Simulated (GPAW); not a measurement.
Computed Mg K edges (GPAW, LDA, full core hole (charged cell), supercells with 7.3 to 7.3 Å between holes, Gaussian full width 0.9 eV up to 4 eV, rising linearly to 3.5 eV at 25 eV) of these absorbers are given in random order:
A. MgSe (F-43m): 4 Se at 2.57 Å (tetrahedral, site symmetry -43m)
B. MgSe (P6_3mc): 4 Se at 2.57 Å (tetrahedral, site symmetry 3m)

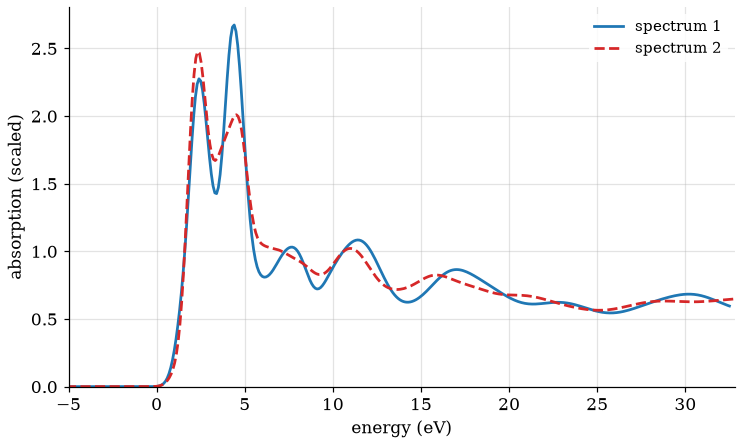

Energy from 1295.6 eV of photon energy (total-energy differences plus the lowest empty eigenvalue of the charged cell, less 12.9 eV, the free-atom term for the hole's spin); mean of 1 over the first 20 eV. In the free atom LDA prices this hole about 6 eV below PBE, which is itself good to a few eV.

**Question.** Which spectrum belongs to which crystal?

Spectrum 1 is A (rising edge 1297.0 eV, maxima 2.4 eV (2.28) and 4.4 eV (2.67) above its zero). Spectrum 2 is B (rising edge 1297.0 eV, maxima 2.3 eV (2.48) and 4.5 eV (2.01) above its zero). After the best relative shift (up to 4 eV allowed) the shapes differ by 14 % r.m.s. (of the curve's own r.m.s. level). Between 0 and 20 eV on the axis shown, they part most near 4.4 eV, where MgSe (F-43m) is higher by 0.7. The rising edges coincide within 0.3 eV. The computed edges of the forms differ. How much of a difference is left by the finite cells wasn't tested for these crystals.

 Lifetime broadening is put in by hand, and intensities beyond about 20 eV depend on it. Meshes are coarse enough for small ripples in MgSe (F-43m) and MgSe (P6_3mc). The structures are entries of the Materials Project (computed), used as given.

Measured cost of this study's runs, whether or not they are used above (GPAW, LDA, MgSe, cutoff 430 eV), all on 4 MPI ranks of Arm Neoverse V2, shared host:

| run | atoms | k-mesh | spectrum's k-mesh | empty bands | core hole | wall time |
| --- | --- | --- | --- | --- | --- | --- |
| SCF | 4 | 7×7×4 | – | – | – | 24 s |
| SCF | 12 | 3×3×3 | – | – | – | 44 s |
| core-level spectrum | 12 | 3×3×3 | 4×4×4 | 190 | FCH | 8 min |
| SCF | 2 | 7×7×7 | – | – | – | 3.5 s |
| SCF | 12 | 2×2×2 | – | – | – | 22 s |
| core-level spectrum | 12 | 2×2×2 | 3×2×3 | 189 | FCH | 2.6 min |

[Hosts, paths, dates, database ids (printed as entryN), source tags and the programs' standing remarks are cut or masked in the printed files.]
